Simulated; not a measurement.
# Relaxation around Br on the N site in GaN

Br on the N site in GaN, a crystal with space group P6₃mc: charge state +2, in a supercell of 72 atoms. The atoms were relaxed with r²SCAN.

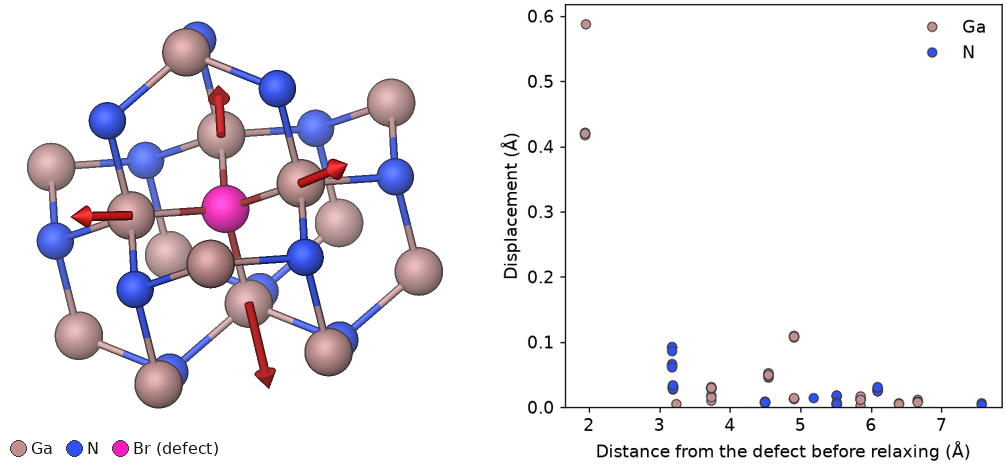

Left: the surroundings of the defect before relaxing, with arrows 3 times as long as the displacements. Right: how far each other atom moves.

The nearest neighbours of the Br atom are four Ga. Their distance from it grows from 1.95 to 2.41 Å on average. They don't all do so alike: afterwards they lie between 2.39 and 2.46 Å away. The largest displacement of another atom is 0.59 Å; beyond 4.8 Å, half the shortest distance between a defect and its periodic image, no atom moves by more than 0.11 Å.

Run time: 2 min on 8 threads of Arm Neoverse V2, shared host (relaxation of atoms, r2SCAN, Ga36BrN35, 72 atoms, charge +2, k-mesh 1×1×1, cutoff 500 eV).
